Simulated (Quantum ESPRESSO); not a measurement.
# Neighbours in LaAl₂, shell by shell

LaAl₂, cubic, space group Fd3̄m (No. 227); a = 8.151 Å. Cell and atoms were relaxed with PBE in Quantum ESPRESSO.

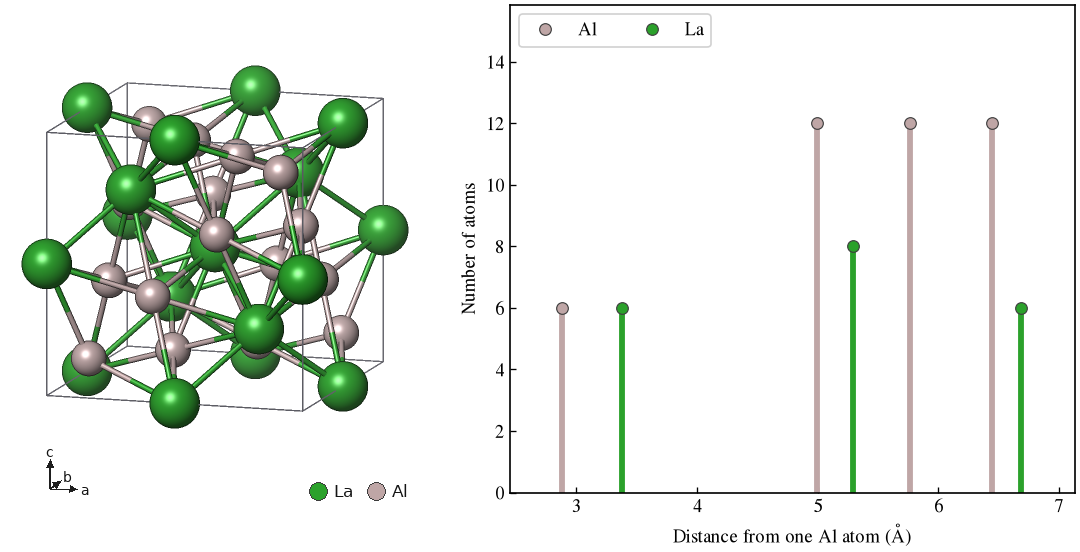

Counting outward from one Al, the atoms come in shells: 6 Al at 2.88 Å, 6 La at 3.38 Å, 12 Al at 4.99 Å and 8 La at 5.29 Å. These are the distances at which a pair distribution function of the crystal peaks. The nearest atoms are Al themselves.

| distance (Å) | element | atoms |
| --- | --- | --- |
| 2.882 | Al | 6 |
| 3.379 | La | 6 |
| 4.991 | Al | 12 |
| 5.294 | La | 8 |
| 5.763 | Al | 12 |
| 6.444 | Al | 12 |
| 6.681 | La | 6 |

Whether LaAl₂ takes this structure at room conditions isn't tested here.

Cost of the run (Quantum ESPRESSO's pw.x, cell relaxation, PBE, LaAl2, 6 atoms, k-mesh 6×6×6, cutoff 884.4 eV): 3.1 min of wall time on 8 MPI ranks of Arm Neoverse V2, shared host.

[This study's Quantum ESPRESSO runs used version 7.5.]
